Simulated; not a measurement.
## Run report: CH5AlF2O, single-point calculation

- system: CH5AlF2O
- method: RKS PBE0-D4/def2-TZVPP

The geometry is the reactant side of a reaction. The reaction was set up to form Al1–O6 and H2–H5 and to break Al1–H2 and H5–O6 (atoms counted from 1 in the order of the input); sticks are drawn by distance alone. The geometry comes from this level: PBE0-D4/def2-TZVP.

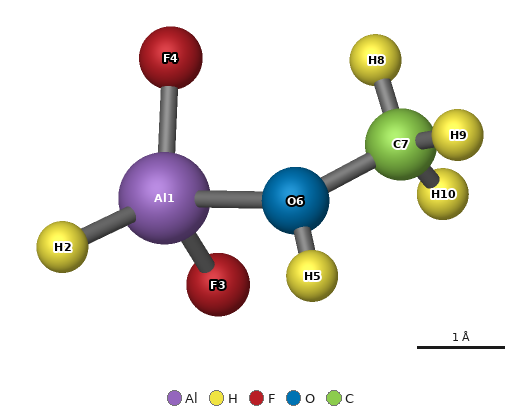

**Figure 1.** The input geometry (ball-and-stick view, seen at a tilt; atoms are numbered from 1 in the order of the input). Sticks mark near contacts.

The input
```yaml
crystal:
  periodic: [false, false, false]
  atoms:
    - {symbol: Al, position_ang: [-1.541969, -0.078559, -0.164614]}
    - {symbol: H, position_ang: [-2.504626, -0.906016, 0.766671]}
    - {symbol: F, position_ang: [-1.286415, -0.659807, -1.705045]}
    - {symbol: F, position_ang: [-1.467548, 1.578288, -0.037441]}
    - {symbol: H, position_ang: [0.446736, -1.381518, 0.595826]}
    - {symbol: O, position_ang: [0.222431, -0.445365, 0.569638]}
    - {symbol: C, position_ang: [1.340428, 0.324562, 0.077961]}
    - {symbol: H, position_ang: [1.018619, 1.362322, 0.097311]}
    - {symbol: H, position_ang: [2.191014, 0.178989, 0.742587]}
    - {symbol: H, position_ang: [1.581330, 0.027205, -0.942893]}
basis:
  gaussian: {orbitals: def2-TZVPP}
hamiltonian: {xc: pbe0, dispersion: d4}
output: {orbitals: {seedname: orbitals}}
```

Run on 4 threads of Arm Neoverse N1, 23 GiB of memory available, shared host.

Run as:
```bash
dft run in.yaml --threads 4 --pin off --events-out ev --progress --plain --max-ram 9574MiB
```

Output
```
Functional definition: PBE0
  name "PBE0"
  cite "Adamo & Barone, J. Chem. Phys. 110, 6158 (1999) doi:10.1063/1.478522"
  cite "Perdew, Burke & Ernzerhof, Phys. Rev. Lett. 77, 3865 (1996) doi:10.1103/PhysRevLett.77.3865"
  parent pbe
  parameter a = 0.25
  parameter kappa = 0.804
  parameter beta = 0.06672455060314922
  exchange = (1 - a)*pbe_x(kappa = kappa, mu = beta*pi^2/3) + a*exact_x
  correlation = pbe_c(beta = beta)
1238 factors; their error is unknown
mean field evaluation 1: about -15186.4447 eV, gradient 6.6e1 eV
mean field evaluation 2: about -15179.8778 eV, gradient 9.6e1 eV
mean field evaluation 4: about -15193.1109 eV, gradient 2.7e0 eV
mean field evaluation 8: about -15193.1241 eV, gradient 3.0e-2 eV
mean field evaluation 16: about -15193.1529 eV, gradient 1.9e-5 eV
mean field -15193.15291221 eV, -558.3380712349 hartree, gradient 1.9e-5 eV, S^2 0.000000; 0 other end points of the search recorded, 0 dependent functions left out
reference -15193.15294542 eV, -558.3380724551 hartree; 25, 25 occupied and 211, 211 virtual orbitals, 1238 factors
Total energy: -15193.28763286 eV, -558.3430221274 hartree
```

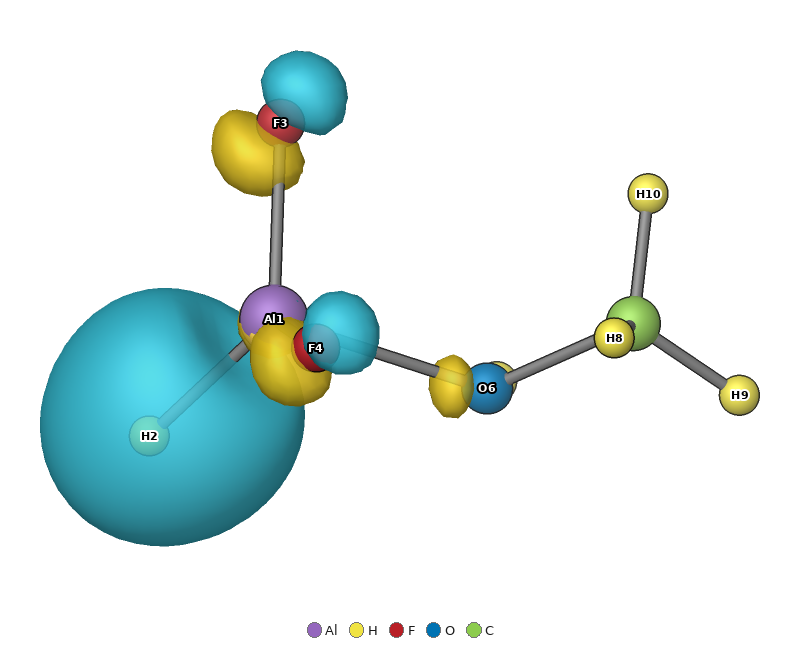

**Figure 2.** One frontier orbital at ±0.2 Å⁻³ᐟ² (yellow and cyan are the two phases), seen from the side. The HOMO, at −8.68 eV. It lies mainly on H2 (50 %) and Al1 (35 %).

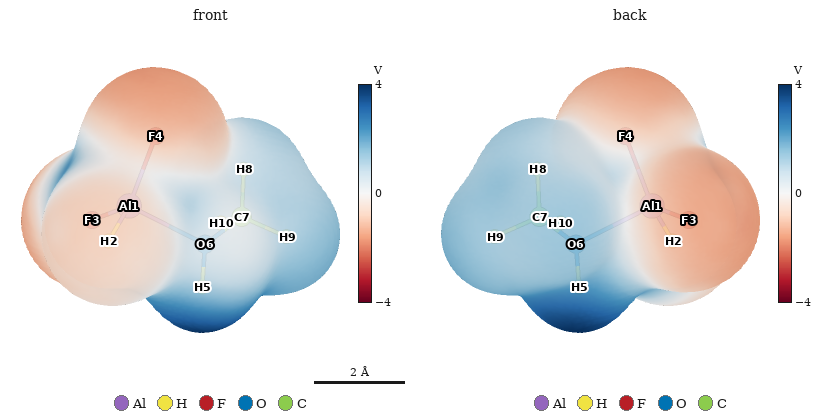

**Figure 3.** The molecular electrostatic potential painted on the density surface at 0.002 e/bohr³, seen at a tilt and from behind; the colour scale runs from red (negative) to blue (positive).

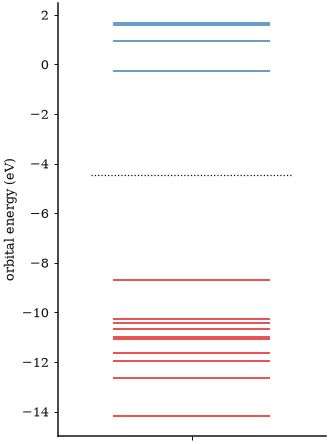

**Figure 4.** Orbital energies near the frontier; the dotted line parts filled from empty levels, and levels within 0.02 eV of each other stand side by side. Highest filled −8.68 eV, lowest empty −0.26 eV, 8.42 eV apart.

Results in brief

```csv
quantity,value
outcome,converged
total energy,−15193.2876 eV
mean-field energy,−15193.1529 eV
dispersion energy,−0.1347 eV
SCF solution under orbital rotations,stable
HOMO,−8.68 eV
LUMO,−0.26 eV
wall time,3.9 s (CPU time 14 s)
peak memory,0.52 GiB
```
